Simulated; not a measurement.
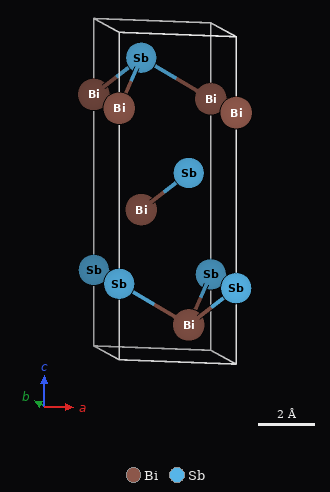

**Figure 1.** The structure (ball-and-stick view of the cell 3 times as large as that of the calculation, set on its symmetry axes, seen slightly off an axis). Near neighbours in the crystal (not all of them lie inside the picture): Bi has 3 Sb at 3.01 Å; Sb has 3 Bi at 3.01 Å.

**Run report: BiSb, single-point calculation**

The run: single-point calculation of BiSb (2 atoms in the cell). Method and program: DFT r2SCAN, scalar-relativistic, plane waves, PAW, no spin polarisation.

The structure derives from a Materials Project entry.

The program's output
```
Engine: dft, x86_64-unknown-linux-gnu
Pseudopotentials: kind: paw
Pseudopotential: Bi, paw, valence charge 15, recommended cutoff 500 eV (meta_gga), Bi.paw
Pseudopotential: Sb, paw, valence charge 15, recommended cutoff 500 eV (meta_gga), Sb.paw
Functional definition: r2SCAN
  parameter k0 = 0.174
  parameter k1 = 0.065
  parameter a1 = 4.9479
  exchange = r2scan_x(k0 = k0, k1 = k1, a1 = a1)
  correlation = r2scan_c
Crystal: 2 atoms, lattice volume = 68.251 Å³
Basis set: ecut = 500 eV, 1755 PW (Γ), exchange–correlation on 144×144×144 points (64 copies of the dense FFT grid, shifted against one another)
Bands: 19, of which v1, the nominal top of the filled ones, is band 15 counted from 1 (14 counted from 0)
Symmetry: 6 space group operations
Space group: R3m (ITA 160), of the structure as read, at distance tolerance 4.1e-5 Å
k-points: 116 of 1000 (time reversal used)
Non-local potential: Bi, projectors of the file, l = 0: 2, l = 1: 2, l = 2: 2, l = 3: 2
Non-local potential: Sb, projectors of the file, l = 0: 2, l = 1: 2, l = 2: 2, l = 3: 2
PAW form: soft (Blöchl's): semilocal exchange-correlation on the pseudo side does not see the compensation charge
PAW frozen core: Bi, regenerated for the run's functional (the file was generated under x = pbe(κ = 0.804, μ = 0.2195149727645171), c = pbe(β = 0.06672455060314922))
PAW frozen core: Sb, regenerated for the run's functional (the file was generated under x = pbe(κ = 0.804, μ = 0.2195149727645171), c = pbe(β = 0.06672455060314922))
PAW one-centre angular grid: Bi, 590 points (default); XC on 160 Gauss nodes
PAW one-centre angular grid: Sb, 590 points (default); XC on 160 Gauss nodes
Initial density: superposition of atomic densities (neutral atoms: chi_scale 0, normalization atom), corrected by the library's trained network
Initial wavefunctions: pseudopotential atomic-orbital guess
Functional: x = r2scan, c = r2scan; τ floored in thin density (d = 2e-4 eV/Å³)
SCF iter   1: F=—  HF=-18910.198635 eV  |F-HF|=—  |Δ(HF+E_count)|=         —  Δρ=4.34e-3  dr2=7.48e-3  dr2_τ=1.88e-3  ethr=1.77e-3  ⟨swp⟩=6.4  Hψ=12335  notcnv=0
preconditioner: auto → none  [insulator: Δε(μ)=0.114 eV  Ē_g=9.091 eV  σ=0.050 eV  W_gap=0.88  n_scr=14 (ndim 8)  ℏωp=14.2 eV  f_vac=0.005  D(μ)=0.06/eV (n_scr^D=0)  ε∞_Penn≈3.4]
SCF iter   2: F=—  HF=-18910.205795 eV  |F-HF|=—  |Δ(HF+E_count)|=   7.16e-3  Δρ=1.95e-3  dr2=1.13e-3  dr2_τ=6.42e-5  ethr=2.49e-5  ⟨swp⟩=2.3  Hψ=4986  notcnv=0
SCF iter   3: F=—  HF=-18910.206886 eV  |F-HF|=—  |Δ(HF+E_count)|=   1.09e-3  Δρ=6.95e-4  dr2=1.78e-4  dr2_τ=1.13e-5  ethr=3.77e-6  ⟨swp⟩=2.0  Hψ=2784  notcnv=0
SCF iter   4: F=—  HF=-18910.207020 eV  |F-HF|=—  |Δ(HF+E_count)|=   1.34e-4  Δρ=1.37e-4  dr2=1.94e-5  dr2_τ=4.52e-7  ethr=5.92e-7  ⟨swp⟩=2.0  Hψ=3480  notcnv=0
SCF iter   5: F=—  HF=-18910.207004 eV  |F-HF|=—  |Δ(HF+E_count)|=   1.63e-5  Δρ=3.68e-5  dr2=1.00e-6  dr2_τ=2.59e-8  ethr=6.45e-8  ⟨swp⟩=3.0  Hψ=3774  notcnv=0
SCF iter   6: F=—  HF=-18910.207012 eV  |F-HF|=—  |Δ(HF+E_count)|=   7.70e-6  Δρ=1.49e-5  dr2=1.12e-7  dr2_τ=5.72e-9  ethr=3.34e-9  ⟨swp⟩=3.0  Hψ=3950  notcnv=0
SCF iter   7: F=—  HF=-18910.207012 eV  |F-HF|=—  |Δ(HF+E_count)|=   1.30e-7  Δρ=4.95e-6  dr2=9.15e-9  dr2_τ=3.23e-10  ethr=3.72e-10  ⟨swp⟩=2.0  Hψ=3713  notcnv=0
SCF iter   8: F=—  HF=-18910.207012 eV  |F-HF|=—  |Δ(HF+E_count)|=   1.46e-8  Δρ=9.17e-7  dr2=6.48e-10  dr2_τ=2.62e-11  ethr=3.05e-11  ⟨swp⟩=2.0  Hψ=3942  notcnv=0
SCF iter   9: F=—  HF=-18910.207012 eV  |F-HF|=—  |Δ(HF+E_count)|=    0.00e0  Δρ=2.60e-7  dr2=4.22e-11  dr2_τ=3.20e-12  ethr=2.16e-12  ⟨swp⟩=2.0  Hψ=3944  notcnv=0
SCF iter  10: F=-18910.207012 eV  HF=-18910.207012 eV  |F-HF|=1.46e-11  |Δ(HF+E_count)|=  7.28e-12  Δρ=4.42e-8  dr2=7.51e-13  dr2_τ=5.18e-14  ethr=1.00e-12  ⟨swp⟩=7.0  Hψ=10563  notcnv=0
SCF 1 converged in 10 iterations: F = -18910.207012 eV  dr2 = 7.51e-13
  greatest PAW one-centre occupation: 0.994 electrons in one spin orbital (limit 2), on the Sb atom at site 1 (counted from 0), in its partial waves of l = 2
```

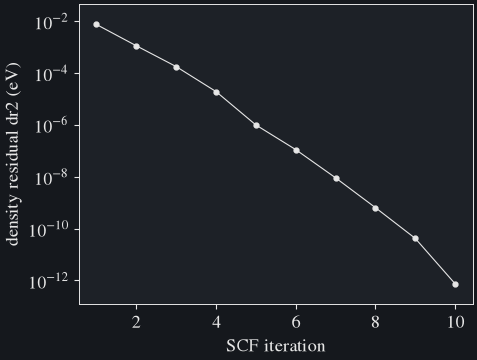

**Figure 2.** Convergence of the self-consistent field: density residual dr2 against the SCF iteration. The residual falls at every step.

```
NSCF: frozen V_eff on 30 k-points
SCF converged after 10 iterations
Free energy (F): -18910.207012 eV
Harris-Foulkes:  -18910.207012 eV  (|F-HF|=1.46e-11)
Internal energy: -18910.206945 eV  (E = F + TS)
E sigma→0 (E₀):  -18910.206979 eV
Entropy (-TS):   -0.000067 eV (-0.033 meV/atom)
Fermi energy:    9.177350 eV
--- Per-component energies (eV) ---
  E_band       = -315.683147
  E_kinetic    = 506.648472
  E_local      = -3237.964827  (includes V_loc(G=0)·N_el)
  E_nonlocal   = 924.304511
  E_hartree    = 1267.377034
  E_xc         = -267.472037
  E_vxc        = -258.242457  (∫ρ·V_xc dr)
  E_paw        = -15290.821261  (= ΣΔE_a)
  E_vpaw       = -802.927111  (= ΣTr[D̂ρ^β])
  E_aug_tail   = -0.000277  (compensation charges beyond the density's cutoff)
  E_vtau       = 17.744490  (kinetic-family band-sum trace: ∫τ·v_τ [+ j·A + Jᵃ·Aᵃ] dr)
  E_ewald      = -2813.660145
  E_core_change = 1.381584  (= ΣΔE_core)
  E_smearing   = -0.000067  (= −TS)
  E_closure    = 0.000000  (closes the sum)
  Σ components = -18910.207012   (vs F -18910.207012, Δ=0.00e0)
--- Forces (eV/Å), atoms counted from 1 ---
  atom   1  Bi     0.00000000     0.00000000    -0.03560076
  atom   2  Sb    -0.00000000    -0.00000000     0.03560043
  max |Σ_I F_I| component: 3.29e-7 eV/Å
--- Stress (GPa, compression-positive) ---
       -0.078537       0.000000      -0.000000
       -0.000000      -0.078537      -0.000000
       -0.000000      -0.000000      -0.028727
  P = ⅓ Tr σ = -0.0619 GPa (-0.619 kbar)
--- Band table (eV; the first three rows and the last of 116) ---
  k-point 0: bands = ["-20.5469", "-20.5469", "-20.5221", "-20.5221", "-20.5092", "-14.5892", "-14.5892", "-14.5723", "-14.5723", "-14.5717", "-4.1169", "2.8575", "7.2775", "7.6538", "7.6538", "11.4168", "12.0349", "12.0349", "15.1661"]
  k-point 1: bands = ["-20.5468", "-20.5465", "-20.5220", "-20.5220", "-20.5089", "-14.5903", "-14.5887", "-14.5726", "-14.5724", "-14.5708", "-4.0177", "2.5574", "7.3301", "7.6253", "7.6718", "11.3475", "11.7339", "11.8276", "14.6366"]
  k-point 2: bands = ["-20.5464", "-20.5455", "-20.5218", "-20.5217", "-20.5084", "-14.5934", "-14.5880", "-14.5732", "-14.5724", "-14.5686", "-3.7256", "1.7977", "7.3344", "7.5599", "7.8570", "10.7996", "11.2480", "11.3205", "14.4883"]
  k-point 115: bands = ["-20.5462", "-20.5462", "-20.5202", "-20.5202", "-20.5082", "-14.5955", "-14.5955", "-14.5697", "-14.5689", "-14.5689", "-3.0108", "-0.0756", "8.1726", "8.1726", "8.5561", "9.8267", "9.8267", "10.3787", "16.4370"]
```

The run was set up as follows.

Input
```yaml
crystal:
  lattice:
    - [2.2262954454, 1.2853522747, 3.9751492261]
    - [-2.2262954454, 1.2853522747, 3.9751492261]
    - [0.0, -2.5707045494, 3.9751492261]
  atoms:
    - { symbol: Bi, position: [0.23196749, 0.23196749, 0.23196749] }
    - { symbol: Sb, position: [0.76803116, 0.76803116, 0.76803116] }
basis:
  ecutwfc: 500
  ecutrho_ratio: 4
kpoints:
  mp_grid: { grid: [10, 10, 10] }
hamiltonian:
  xc: r2scan
scf:
  occupations: { method: gaussian, width: 0.05 }
output:
  forces: true
  stress: true
  eigenvalues: true
  eigenstates:
    kpoints:
      - [0.1875, 0.1875, 0.375]
      - [0.191751911, 0.183248089, 0.375]
      - [0.183248089, 0.191751911, 0.375]
      - [0.189954842, 0.189954842, 0.370090316]
      - [0.185045158, 0.185045158, 0.379909684]
      - [0.195091976, 0.195091976, 0.382591976]
      - [0.179908024, 0.179908024, 0.367408024]
      - [0.192242391, 0.18622928, 0.371528329]
      - [0.182757609, 0.18877072, 0.378471671]
      - [0.195874893, 0.189861782, 0.380368338]
      - [0.179125107, 0.185138218, 0.369631662]
      - [0.194604173, 0.194604173, 0.376896667]
      - [0.180395827, 0.180395827, 0.373103333]
      - [0.195755375, 0.190845691, 0.376548622]
      - [0.179244625, 0.184154309, 0.373451378]
      - [0.0, 0.0, -0.5]
      - [0.004251911, -0.004251911, -0.5]
      - [-0.004251911, 0.004251911, -0.5]
      - [0.002454842, 0.002454842, -0.504909684]
      - [-0.002454842, -0.002454842, -0.495090316]
      - [0.007591976, 0.007591976, -0.492408024]
      - [-0.007591976, -0.007591976, -0.507591976]
      - [0.004742391, -0.00127072, -0.503471671]
      - [-0.004742391, 0.00127072, -0.496528329]
      - [0.008374893, 0.002361782, -0.494631662]
      - [-0.008374893, -0.002361782, -0.505368338]
      - [0.007104173, 0.007104173, -0.498103333]
      - [-0.007104173, -0.007104173, -0.501896667]
      - [0.008255375, 0.003345691, -0.498451378]
      - [-0.008255375, -0.003345691, -0.501548622]
    de_dk: true
    e_range: [-0.6076547930264, 0.6512443259366]
```

Launched with:
```bash
dft run input.yaml --threads 4 --pin off --max-ram 9216MiB --backend cpu --events-out ev --progress --plain --runs-dir out
```

Results in brief

| quantity | value |
| --- | --- |
| outcome | converged |
| space group (tolerance 0.01 Å) | R3m (160) |
| electrons treated | 30 |
| free energy | −18910.2070 eV |
| Fermi energy | 9.177 eV |
| gap on the k-point mesh | 0.12 eV |
| pressure | −0.06 GPa |
| largest force (length of the vector) | 0.036 eV/Å |
| hardware | 4 threads of AMD EPYC (Zen 3), 64 GiB of memory available, shared host |
| wall time | 31 s (CPU time 2 min) |
| peak memory | 0.7 GiB |

Spin–orbit coupling is left out, which matters for Bi.
